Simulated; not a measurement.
# Li_i (8-fold void) in Li2O (Fm-3m), charge −1

How does the lattice of Li2O (Fm-3m) respond to Li_i (8-fold void) at charge −1, and which states lie at the filling edge? The model is a cell of 81 host atoms with 1 Li put in.

Program: an electronic-structure code. Level of theory: plane-wave PAW DFT, PBEsol; relaxation and single points of a defect supercell at fixed charge in a uniform background. Results are calculated unless marked as measured.

**1. The starting structure**

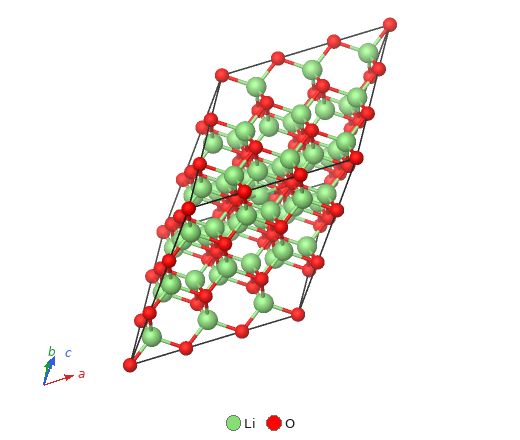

The cell as given, from a free direction (lithium green, oxygen red). Some periodic images of atoms are drawn too.

The cell holds 82 atoms: 55 Li and 27 O. Its edges and angles: a = 9.712 Å, b = 9.712 Å, c = 9.712 Å, α = 60.0°, β = 60.0°, γ = 60.0°. It derives from Li2O (space group Fm-3m). Nearest the centre at fractional (0.167, 0.833, 0.833): Li82 at 0.00 Å, Li16 at 1.98 Å, Li53 at 1.98 Å, Li22 at 1.98 Å, Li26 at 1.98 Å, Li20 at 1.98 Å, Li79 at 1.98 Å, Li8 at 1.98 Å. The cell carries charge −1.

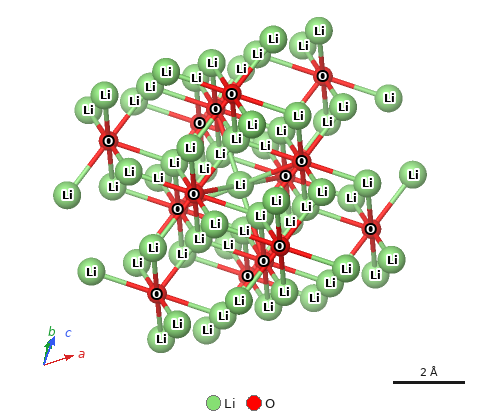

The atoms within 5 Å of the centre.

Screening for the image-charge correction: ε∞ = 2.94, ε0 = 7.44, from a response run on this crystal (DFPT, PBEsol) at that run's own cell.

The cell's shortest repeat is 9.7 Å.

**2. Geometry, PBEsol**

Random displacements of about 0.05 Å break the site symmetry at the start, so that the relaxation can reach a distorted minimum if there is one. Forces are taken at one point at (¼, ¼, ¼). The cell holds 1 electron more than the neutral one, with a uniform background that keeps it neutral on the whole.

A first try with fixed occupations did not converge (60 cycles in all, 19 s). This run has a Fermi–Dirac width of 0.01 eV.

qm1.relax_smeared/input.yaml reads:

```yaml
crystal:
  lattice:
    - [0.0, 6.86718926, 6.86718926]
    - [6.86718926, 0.0, 6.86718926]
    - [6.86718926, 6.86718926, 0.0]
  atoms:
    - { symbol: Li, position: [0.25, 0.25, 0.25] }
    - { symbol: Li, position: [0.08333333, 0.08333333, 0.08333333] }
    - { symbol: O, position: [0.0, 0.0, 0.0] }
    - { symbol: Li, position: [0.25, 0.25, 0.58333333] }
    - { symbol: Li, position: [0.08333333, 0.08333333, 0.41666667] }
    - { symbol: O, position: [0.0, 0.0, 0.33333333] }
    - { symbol: Li, position: [0.25, 0.25, 0.91666667] }
    - { symbol: Li, position: [0.08333333, 0.08333333, 0.75] }
    - { symbol: O, position: [0.0, 0.0, 0.66666667] }
    - { symbol: Li, position: [0.25, 0.58333333, 0.25] }
    - { symbol: Li, position: [0.08333333, 0.41666667, 0.08333333] }
    - { symbol: O, position: [0.0, 0.33333333, 0.0] }
    - { symbol: Li, position: [0.25, 0.58333333, 0.58333333] }
    - { symbol: Li, position: [0.08333333, 0.41666667, 0.41666667] }
    - { symbol: O, position: [0.0, 0.33333333, 0.33333333] }
    - { symbol: Li, position: [0.25, 0.58333333, 0.91666667] }
    - { symbol: Li, position: [0.08333333, 0.41666667, 0.75] }
    - { symbol: O, position: [0.0, 0.33333333, 0.66666667] }
    - { symbol: Li, position: [0.25, 0.91666667, 0.25] }
    - { symbol: Li, position: [0.08333333, 0.75, 0.08333333] }
    - { symbol: O, position: [0.0, 0.66666667, 0.0] }
    - { symbol: Li, position: [0.25, 0.91666667, 0.58333333] }
    - { symbol: Li, position: [0.08333333, 0.75, 0.41666667] }
    - { symbol: O, position: [0.0, 0.66666667, 0.33333333] }
    - { symbol: Li, position: [0.25, 0.91666667, 0.91666667] }
    - { symbol: Li, position: [0.08333333, 0.75, 0.75] }
    - { symbol: O, position: [0.0, 0.66666667, 0.66666667] }
    - { symbol: Li, position: [0.58333333, 0.25, 0.25] }
    - { symbol: Li, position: [0.41666667, 0.08333333, 0.08333333] }
    - { symbol: O, position: [0.33333333, 0.0, 0.0] }
    - { symbol: Li, position: [0.58333333, 0.25, 0.58333333] }
    - { symbol: Li, position: [0.41666667, 0.08333333, 0.41666667] }
    - { symbol: O, position: [0.33333333, 0.0, 0.33333333] }
    - { symbol: Li, position: [0.58333333, 0.25, 0.91666667] }
    - { symbol: Li, position: [0.41666667, 0.08333333, 0.75] }
    - { symbol: O, position: [0.33333333, 0.0, 0.66666667] }
    - { symbol: Li, position: [0.58333333, 0.58333333, 0.25] }
    - { symbol: Li, position: [0.41666667, 0.41666667, 0.08333333] }
    - { symbol: O, position: [0.33333333, 0.33333333, 0.0] }
    - { symbol: Li, position: [0.58333333, 0.58333333, 0.58333333] }
    - { symbol: Li, position: [0.41666667, 0.41666667, 0.41666667] }
    - { symbol: O, position: [0.33333333, 0.33333333, 0.33333333] }
    - { symbol: Li, position: [0.58333333, 0.58333333, 0.91666667] }
    - { symbol: Li, position: [0.41666667, 0.41666667, 0.75] }
    - { symbol: O, position: [0.33333333, 0.33333333, 0.66666667] }
    - { symbol: Li, position: [0.58333333, 0.91666667, 0.25] }
    - { symbol: Li, position: [0.41666667, 0.75, 0.08333333] }
    - { symbol: O, position: [0.33333333, 0.66666667, 0.0] }
    - { symbol: Li, position: [0.58333333, 0.91666667, 0.58333333] }
    - { symbol: Li, position: [0.41666667, 0.75, 0.41666667] }
    - { symbol: O, position: [0.33333333, 0.66666667, 0.33333333] }
    - { symbol: Li, position: [0.58333333, 0.91666667, 0.91666667] }
    - { symbol: Li, position: [0.41666667, 0.75, 0.75] }
    - { symbol: O, position: [0.33333333, 0.66666667, 0.66666667] }
    - { symbol: Li, position: [0.91666667, 0.25, 0.25] }
    - { symbol: Li, position: [0.75, 0.08333333, 0.08333333] }
    - { symbol: O, position: [0.66666667, 0.0, 0.0] }
    - { symbol: Li, position: [0.91666667, 0.25, 0.58333333] }
    - { symbol: Li, position: [0.75, 0.08333333, 0.41666667] }
    - { symbol: O, position: [0.66666667, 0.0, 0.33333333] }
    - { symbol: Li, position: [0.91666667, 0.25, 0.91666667] }
    - { symbol: Li, position: [0.75, 0.08333333, 0.75] }
    - { symbol: O, position: [0.66666667, 0.0, 0.66666667] }
    - { symbol: Li, position: [0.91666667, 0.58333333, 0.25] }
    - { symbol: Li, position: [0.75, 0.41666667, 0.08333333] }
    - { symbol: O, position: [0.66666667, 0.33333333, 0.0] }
    - { symbol: Li, position: [0.91666667, 0.58333333, 0.58333333] }
    - { symbol: Li, position: [0.75, 0.41666667, 0.41666667] }
    - { symbol: O, position: [0.66666667, 0.33333333, 0.33333333] }
    - { symbol: Li, position: [0.91666667, 0.58333333, 0.91666667] }
    - { symbol: Li, position: [0.75, 0.41666667, 0.75] }
    - { symbol: O, position: [0.66666667, 0.33333333, 0.66666667] }
    - { symbol: Li, position: [0.91666667, 0.91666667, 0.25] }
    - { symbol: Li, position: [0.75, 0.75, 0.08333333] }
    - { symbol: O, position: [0.66666667, 0.66666667, 0.0] }
    - { symbol: Li, position: [0.91666667, 0.91666667, 0.58333333] }
    - { symbol: Li, position: [0.75, 0.75, 0.41666667] }
    - { symbol: O, position: [0.66666667, 0.66666667, 0.33333333] }
    - { symbol: Li, position: [0.91666667, 0.91666667, 0.91666667] }
    - { symbol: Li, position: [0.75, 0.75, 0.75] }
    - { symbol: O, position: [0.66666667, 0.66666667, 0.66666667] }
    - { symbol: Li, position: [0.166667, 0.833333, 0.833333] }
  host:
    repeats: [3, 3, 3]
    atoms:
      - { symbol: Li, position: [0.75, 0.75, 0.75] }
      - { symbol: Li, position: [0.25, 0.25, 0.25] }
      - { symbol: O, position: [0.0, 0.0, 0.0] }
total_charge: -1
basis:
  ecutwfc: 420
  xc_grid: 2
hamiltonian:
  xc: pbesol
  pseudopotentials: { kind: paw, paw: { folder: soft_1 }, xc_functional: pbe }
kpoints:
  mp_grid: { grid: [1, 1, 1], shift: [0.25, 0.25, 0.25] }
scf:
  occupations: { method: fermi_dirac, width: 0.01 }
  max_iter: 60
output:
  forces: true
  charged_corrections:
    epsilon: 2.94
    static_epsilon: 7.44
    defect_position: [0.166667, 0.833333, 0.833333]
relax:
  f_tol: 0.02
  max_steps: 80
  random_displacement: { amplitude: 0.05, seed: 909 }
checkpoint:
  write: "../qm1.relax_smeared.run"
  compress: false
  write_wavefunctions: true
  write_every: 100000
```

On the command line:

```bash
$ dft run input.yaml --threads 4 --pin off --max-ram 7536MiB --backend cpu --events-out ev --progress --plain --runs-dir out
```

Numbers of over 12 decimals in the logs are rounded to 6 here.

What it wrote:

```text
[... repeated set-up lines and file paths are left out, and long positions are rounded to six places ...]
Engine: dft, aarch64-unknown-linux-gnu
Pseudopotentials: kind: paw
Pseudopotential: Li, paw, valence charge 3, recommended cutoff 420 eV (normal), soft_1/Li.paw
Pseudopotential: O, paw, valence charge 6, recommended cutoff 420 eV (normal), soft_1/O.paw
Functional definition: PBEsol
  exchange = pbesol_x
  correlation = pbesol_c
Crystal: 82 atoms, lattice volume = 647.690 Å³
Basis set: ecut = 420 eV, 12627 PW (Γ), exchange–correlation on 144×144×144 points (8 copies of the dense FFT grid, shifted against one another)
Bands: 246, of which v1, the nominal top of the filled ones, is band 164 counted from 1 (163 counted from 0)
Symmetry: 1 space group operations
k-points: 1
Non-local potential: Li, projectors of the file, l = 0: 3, l = 1: 2, l = 2: 1
Non-local potential: O, projectors of the file, l = 0: 2, l = 1: 2, l = 2: 1
PAW form: soft (Blöchl's): semilocal exchange-correlation on the pseudo side does not see the compensation charge
PAW frozen core: O, regenerated for the run's functional, and the local potential with it (the file was generated under x = pbe(κ = 0.804, μ = 0.219515), c = pbe(β = 0.066725))
PAW one-centre angular grid: Li, 110 points (default); XC on 64 Gauss nodes
PAW one-centre angular grid: O, 110 points (default); XC on 64 Gauss nodes
Initial density: superposition of atomic densities (chi_scale 0.1, normalization cell, long waves kept (reshape's long-wave potential 0.18 eV rms))
Initial wavefunctions: pseudopotential atomic-orbital guess
Functional: x = pbesol(κ = 0.804, μ = 0.123457), c = pbesol(β = 0.046)
SCF iter   1: F=—  HF=-26375.141262 eV  |F-HF|=—  |Δ(HF+E_count)|=         —  Δρ=5.29e-2  dr2=1.56e1  ethr=3.10e-3  ⟨swp⟩=5.0  Hψ=957  notcnv=0  defer=55
preconditioner: auto → Resta (q_TF=auto, 2.436 Å⁻¹)  ε∞=3.1  [insulator: Δε(μ)=0.283 eV  Ē_g=14.941 eV  σ=0.010 eV  W_gap=1.00  n_scr=168 (ndim 8)  ℏωp=21.5 eV  f_vac=0.000  D(μ)=0.00/eV (n_scr^D=0)  ε∞_Penn≈3.1]
SCF iter   2: F=—  HF=-26374.427390 eV  |F-HF|=—  |Δ(HF+E_count)|=   7.14e-1  Δρ=2.68e-2  dr2=4.41e0  ethr=3.10e-3  ⟨swp⟩=2.0  Hψ=292  notcnv=0  defer=73
SCF iter   3: F=—  HF=-26375.096582 eV  |F-HF|=—  |Δ(HF+E_count)|=   6.69e-1  Δρ=6.25e-3  dr2=3.94e-1  ethr=1.34e-3  ⟨swp⟩=3.0  Hψ=261  notcnv=0  defer=73
SCF iter   4: F=—  HF=-26375.110332 eV  |F-HF|=—  |Δ(HF+E_count)|=   1.37e-2  Δρ=3.29e-3  dr2=2.67e-1  ethr=1.20e-4  ⟨swp⟩=2.0  Hψ=290  notcnv=0  defer=73
SCF iter   5: F=—  HF=-26375.092933 eV  |F-HF|=—  |Δ(HF+E_count)|=   1.74e-2  Δρ=1.50e-3  dr2=4.54e-2  ethr=8.13e-5  ⟨swp⟩=3.0  Hψ=184  notcnv=0  defer=73
SCF iter   6: F=—  HF=-26375.092377 eV  |F-HF|=—  |Δ(HF+E_count)|=   5.56e-4  Δρ=6.86e-4  dr2=7.68e-3  ethr=1.39e-5  ⟨swp⟩=3.0  Hψ=184  notcnv=0  defer=73
SCF iter   7: F=—  HF=-26375.093212 eV  |F-HF|=—  |Δ(HF+E_count)|=   8.35e-4  Δρ=4.31e-4  dr2=3.63e-3  ethr=2.34e-6  ⟨swp⟩=1.0  Hψ=246  notcnv=0  defer=73
SCF iter   8: F=—  HF=-26375.093003 eV  |F-HF|=—  |Δ(HF+E_count)|=   2.09e-4  Δρ=1.30e-4  dr2=3.18e-4  ethr=1.11e-6  ⟨swp⟩=2.0  Hψ=175  notcnv=0  defer=73
SCF iter   9: F=—  HF=-26375.092977 eV  |F-HF|=—  |Δ(HF+E_count)|=   2.58e-5  Δρ=5.45e-5  dr2=7.99e-5  ethr=9.69e-8  ⟨swp⟩=2.0  Hψ=254  notcnv=0  defer=73
SCF iter  10: F=-26375.092961 eV  HF=-26375.092967 eV  |F-HF|=5.37e-6  |Δ(HF+E_count)|=   1.01e-5  Δρ=1.95e-5  dr2=8.00e-6  ethr=3.05e-9  ⟨swp⟩=2.0  Hψ=589  notcnv=0
SCF 1 converged in 10 iterations: F = -26375.092961 eV  dr2 = 8.00e-6
  greatest PAW one-centre occupation: 1.000 electrons in one spin orbital (limit 2), on the Li atom at site 24 (counted from 0), in its partial waves of l = 0
relax step   1: F+E_penalty+E_count = -26375.09296138 eV  Δ(F+E_penalty+E_count) = +0.000e0 eV  max|allowed force component| = 1.932e0 eV/Å  Δτ_max = 0.0000 Å  (10 SCF iters, dr2 threshold 1.00e-5 eV, accepted)
[... the SCF cycles and remarks between the steps are left out from here to the last step ...]
relax step   2: F+E_penalty+E_count = -26376.69473134 eV  Δ(F+E_penalty+E_count) = -1.602e0 eV  max|allowed force component| = 1.010e0 eV/Å  Δτ_max = 0.0863 Å  (6 SCF iters, dr2 threshold 1.00e-4 eV, accepted)
relax step   3: F+E_penalty+E_count = -26377.18800213 eV  Δ(F+E_penalty+E_count) = -4.933e-1 eV  max|allowed force component| = 3.612e-1 eV/Å  Δτ_max = 0.1199 Å  (6 SCF iters, dr2 threshold 6.37e-5 eV, accepted)
relax step   4: F+E_penalty+E_count = -26377.32894872 eV  Δ(F+E_penalty+E_count) = -1.409e-1 eV  max|allowed force component| = 1.766e-1 eV/Å  Δτ_max = 0.0696 Å  (7 SCF iters, dr2 threshold 1.67e-5 eV, accepted)
relax step   5: F+E_penalty+E_count = -26377.35876941 eV  Δ(F+E_penalty+E_count) = -2.982e-2 eV  max|allowed force component| = 1.513e-1 eV/Å  Δτ_max = 0.0355 Å  (6 SCF iters, dr2 threshold 3.99e-6 eV, accepted)
relax step   6: F+E_penalty+E_count = -26377.35604003 eV  Δ(F+E_penalty+E_count) = +2.729e-3 eV  max|allowed force component| = 1.641e-1 eV/Å  Δτ_max = 0.0334 Å  (6 SCF iters, dr2 threshold 5.47e-6 eV, rejected (line search))
relax step   7: F+E_penalty+E_count = -26377.38145719 eV  Δ(F+E_penalty+E_count) = -2.269e-2 eV  max|allowed force component| = 1.592e-2 eV/Å  Δτ_max = 0.0163 Å  (7 SCF iters, accepted)
relax step   8: F+E_penalty+E_count = -26377.38201146 eV  Δ(F+E_penalty+E_count) = -5.543e-4 eV  max|allowed force component| = 1.047e-2 eV/Å  Δτ_max = 0.0025 Å  (6 SCF iters, accepted)
relax step   9: F+E_penalty+E_count = -26377.38316752 eV  Δ(F+E_penalty+E_count) = -1.156e-3 eV  max|allowed force component| = 1.783e-2 eV/Å  Δτ_max = 0.0065 Å  (7 SCF iters, accepted)
relax step  10: F+E_penalty+E_count = -26377.38345368 eV  Δ(F+E_penalty+E_count) = -2.862e-4 eV  max|allowed force component| = 6.948e-2 eV/Å  Δτ_max = 0.0199 Å  (8 SCF iters, accepted)
relax step  11: F+E_penalty+E_count = -26377.38647520 eV  Δ(F+E_penalty+E_count) = -3.022e-3 eV  max|allowed force component| = 3.336e-2 eV/Å  Δτ_max = 0.0086 Å  (6 SCF iters, dr2 threshold 4.83e-6 eV, accepted)
relax step  12: F+E_penalty+E_count = -26377.39081058 eV  Δ(F+E_penalty+E_count) = -4.335e-3 eV  max|allowed force component| = 4.125e-2 eV/Å  Δτ_max = 0.0088 Å  (7 SCF iters, accepted)
relax step  13: F+E_penalty+E_count = -26377.39510689 eV  Δ(F+E_penalty+E_count) = -4.296e-3 eV  max|allowed force component| = 4.366e-2 eV/Å  Δτ_max = 0.0098 Å  (7 SCF iters, accepted)
relax step  14: F+E_penalty+E_count = -26377.37592906 eV  Δ(F+E_penalty+E_count) = +1.918e-2 eV  max|allowed force component| = 1.481e-1 eV/Å  Δτ_max = 0.0328 Å  (6 SCF iters, dr2 threshold 1.91e-6 eV, rejected (line search))
relax step  15: F+E_penalty+E_count = -26377.39825409 eV  Δ(F+E_penalty+E_count) = -3.147e-3 eV  max|allowed force component| = 3.612e-2 eV/Å  Δτ_max = 0.0164 Å  (8 SCF iters, accepted)
relax step  16: F+E_penalty+E_count = -26377.39953925 eV  Δ(F+E_penalty+E_count) = -1.285e-3 eV  max|allowed force component| = 9.764e-3 eV/Å  Δτ_max = 0.0062 Å  (6 SCF iters, dr2 threshold 8.93e-7 eV, accepted)
iter 1 solved again at ethr=5.22e-12 eV; its pass at ethr=3.10e-3 eV (dr2=1.71e-8 eV) is discarded
SCF iter   1: F=—  HF=-26377.399821 eV  |F-HF|=—  |Δ(HF+E_count)|=         —  Δρ=1.81e-6  dr2=1.83e-8  ethr=5.22e-12  ⟨swp⟩=2.0  Hψ=845  notcnv=0  defer=66
SCF iter   2: F=—  HF=-26377.399539 eV  |F-HF|=—  |Δ(HF+E_count)|=   2.82e-4  Δρ=1.12e-6  dr2=6.82e-9  ethr=5.22e-12  ⟨swp⟩=1.0  Hψ=589  notcnv=0
iter 3 did not close the SCF: its close was put off for the readings that it lacked (scf_convergence_deferred on its scf_iter line)
SCF iter   3: F=-26377.399539 eV  HF=-26377.399539 eV  |F-HF|=1.20e-10  |Δ(HF+E_count)|=  2.91e-11  Δρ=5.47e-7  dr2=2.01e-9  ethr=2.08e-12  ⟨swp⟩=3.0  Hψ=279  notcnv=0  defer=66
iter 4 did not close the SCF: its close was put off for the readings that it lacked (scf_convergence_deferred on its scf_iter line)
SCF iter   4: F=-26377.399539 eV  HF=-26377.399539 eV  |F-HF|=1.06e-10  |Δ(HF+E_count)|=  4.11e-10  Δρ=2.11e-7  dr2=2.16e-10  ethr=1.00e-12  ⟨swp⟩=2.0  Hψ=256  notcnv=0  defer=66
iter 5 did not close the SCF: its close was put off for the readings that it lacked (scf_convergence_deferred on its scf_iter line)
SCF iter   5: F=-26377.399539 eV  HF=-26377.399539 eV  |F-HF|=7.28e-12  |Δ(HF+E_count)|=  1.82e-11  Δρ=9.98e-8  dr2=3.99e-11  ethr=1.00e-12  ⟨swp⟩=1.0  Hψ=174  notcnv=0  defer=66
iter 6 did not close the SCF: its close was put off for the readings that it lacked (scf_convergence_deferred on its scf_iter line)
SCF iter   6: F=-26377.399539 eV  HF=-26377.399539 eV  |F-HF|=1.09e-11  |Δ(HF+E_count)|=  7.28e-12  Δρ=2.80e-8  dr2=3.97e-12  ethr=1.00e-12  ⟨swp⟩=1.0  Hψ=174  notcnv=0  defer=66
SCF iter   7: F=-26377.399539 eV  HF=-26377.399539 eV  |F-HF|=7.28e-12  |Δ(HF+E_count)|=  7.28e-12  Δρ=1.25e-8  dr2=7.63e-13  ethr=1.00e-12  ⟨swp⟩=1.0  Hψ=424  notcnv=0
SCF 17 converged in 7 iterations: F = -26377.399539 eV  dr2 = 7.63e-13
relax step  17: F+E_penalty+E_count = -26377.39953926 eV  Δ(F+E_penalty+E_count) = -4.136e-9 eV  max|allowed force component| = 9.759e-3 eV/Å  Δτ_max = 0.0000 Å  (7 SCF iters, accepted)
NSCF: frozen V_eff on 1 k-points
the band table was solved once a step of the walk had ended and its energy, with any forces and stress, was formed, with the checks that follow a solve (1051 applications of the Hamiltonian). They found nothing against the state; [...]
SCF converged after 7 iterations
Free energy (F): -26377.399539 eV
Harris-Foulkes:  -26377.399539 eV  (|F-HF|=7.28e-12)
Internal energy: -26377.399259 eV  (E = F + TS)
E sigma→0 (E₀):  -26377.399399 eV
Entropy (-TS):   -0.000280 eV (-0.003 meV/atom)
Fermi energy:    8.403476 eV
--- Per-component energies (eV) ---
  E_band       = -4662.007259
  E_kinetic    = 5566.437783
  E_local      = -15524.619539  (includes V_loc(G=0)·N_el)
  E_nonlocal   = 371.714418
  E_hartree    = 5090.107100
  E_xc         = -2463.241764
  E_vxc        = -3171.857430  (∫ρ·V_xc dr)
  E_paw        = -5488.231221  (= ΣΔE_a)
  E_vpaw       = -2083.933690  (= ΣTr[D̂ρ^β])
  E_aug_tail   = 0.037050  (compensation charges beyond the density's cutoff)
  E_ewald      = -13930.555859
  E_core_change = 0.952774  (= ΣΔE_core)
  E_smearing   = -0.000280  (= −TS)
  E_closure    = 0.000000  (closes the sum)
  E_deformation_potential = -18.008256  (in the stress; not in F)
  Σ components = -26377.399539   (vs F -26377.399539, Δ=0.00e0)
--- Forces (eV/Å), atoms counted from 1 ---
  atom   1  Li    -0.00089608    -0.00263593    -0.00371910
  atom   2  Li    -0.00161958     0.00293661     0.00155953
  [... 5 atoms left out ...]
  atom   8  Li     0.00035706     0.00647923     0.00706282
  [... 7 atoms left out ...]
  atom  16  Li    -0.00317814    -0.00747653    -0.00388331
  [... 3 atoms left out ...]
  atom  20  Li     0.00645807     0.00272736    -0.00006700
  [... 1 atom left out ...]
  atom  22  Li    -0.00110875    -0.00554203    -0.00034946
  [... 2 atoms left out ...]
  atom  25  Li     0.00281577    -0.00072190     0.00785128
  atom  26  Li    -0.00056654    -0.00148283    -0.00651523
  [... 26 atoms left out ...]
  atom  53  Li     0.00301714     0.00466004     0.00400165
  atom  54  O     -0.00288950     0.00309242     0.00898530
  [... 24 atoms left out ...]
  atom  79  Li    -0.00129262    -0.00655073    -0.00788448
  [... 2 atoms left out ...]
  atom  82  Li    -0.00920474     0.00690215    -0.00182355
  max |Σ_I F_I| component: 1.21e-7 eV/Å
--- Charged-cell corrections in eV (Makov–Payne, q = -1.000 e, ε = 7.440) ---
  F (periodic)     = -26377.399539  (uncorrected; the corrections below are reported, never added to it)
  E_corr1          = +0.323047  (monopole, q²α_M/2εL)
  F Makov-Payne    = -26377.076492  (F + E_corr1; no measured alignment; for a localised charge, not one spread in a band: unchecked)
  no potential alignment in this run, which stands beside a crystal: run the host's input off dft write-host-input, and read the two finished runs by dft place-levels (neither reads a slab, a wire or a sheet, whose cell leaves a vacuum)
--- Band table (eV) ---
  k-point 0: bands = ["-40.7782", "-39.2707", "-39.2421", "-39.2391", [... 238 left out ...] "16.1453", "16.1525", "16.2478", "16.2623"]
--- Relaxed structure (17 steps of the walk, 15 accepted, 0 SCFs on fresh bases) ---
  F+E_penalty+E_count = -26377.39953926 eV   max|allowed force component| = 9.759e-3 eV/Å
  atoms:
    - { symbol: Li, position: [0.248889, 0.248754, 0.253289] }
    - { symbol: Li, position: [0.082890, 0.085890, 0.084021] }
    [... 5 atoms left out ...]
    - { symbol: Li, position: [0.079531, 0.102241, 0.741117] }
    [... 7 atoms left out ...]
    - { symbol: Li, position: [0.259423, 0.565221, 0.920921] }
    [... 3 atoms left out ...]
    - { symbol: Li, position: [0.073600, 0.746684, 0.102599] }
    [... 1 atom left out ...]
    - { symbol: Li, position: [0.253290, 0.926371, 0.565657] }
    [... 2 atoms left out ...]
    - { symbol: Li, position: [0.255719, 0.922607, 0.923527] }
    - { symbol: Li, position: [0.077374, 0.744304, 0.744877] }
    [... 26 atoms left out ...]
    - { symbol: Li, position: [0.434796, 0.740523, 0.747497] }
    - { symbol: O, position: [0.324684, 0.676974, 0.671824] }
    [... 24 atoms left out ...]
    - { symbol: Li, position: [0.897930, 0.920283, 0.927154] }
    [... 2 atoms left out ...]
    - { symbol: Li, position: [0.165990, 0.834269, 0.834082] }
```

The job ended after 98 s (4 threads of Arm Neoverse V2, shared host; peak memory 1.2 GiB).

[end of part 1 of 2]

[Logs are printed without paths, hosts, clocks, repeated set-up lines and the standing remarks that a program may print on its own settings, such as how far it seeks lower states.]

[Hosts, paths, dates, database ids (printed as entryN), source tags and the programs' standing remarks are cut or masked in the printed files.]

[A defect's name tells the site on which it was built; relaxed atoms can leave that site.]

[For some hosts the program warned that the k-mesh of the response run may be too coarse for force constants and the static dielectric constant; such warnings are not shown here.]
